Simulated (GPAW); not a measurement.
# X-ray absorption near the Se K edge of YSe

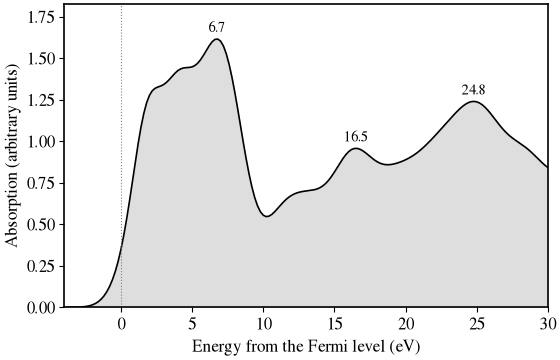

YSe (space group Fm3̄m, No. 225), with a = 5.703 Å. Nearest to the absorbing atom are six Y at 2.85 Å. GPAW gave the spectrum, with LDA and dipole transitions into the empty bands. One of the 8 atoms of the repeated cell carries a core hole, and the excited electron sits in the lowest empty state. Each line is drawn as a Gaussian of 2.33 eV full width that widens to 3.5 eV at 25 eV.

A K edge shows transitions from the 1s level into empty p states on the absorbing atom. The strongest maximum lies 6.7 eV above the Fermi level; further maxima stand at 16.5 eV and 24.8 eV (59 % and 77 % of its height). Half of the greatest height is reached at 0.9 eV. The holes repeat every 5.7 Å, close enough that they may still act on each other.

Unless a measurement is named, the values are calculated.

What the underlying runs cost (GPAW, LDA, YSe, cutoff 430 eV), all on 4 MPI ranks of Arm Neoverse V1, shared host:

| run | atoms | k-mesh | spectrum's k-mesh | empty bands | core hole | wall time |
| --- | --- | --- | --- | --- | --- | --- |
| SCF | 2 | 8×8×8 | – | – | – | 5.6 s |
| core-level spectrum | 8 | 5×5×5 | 5×5×5 | 133 | XCH | 52 s |
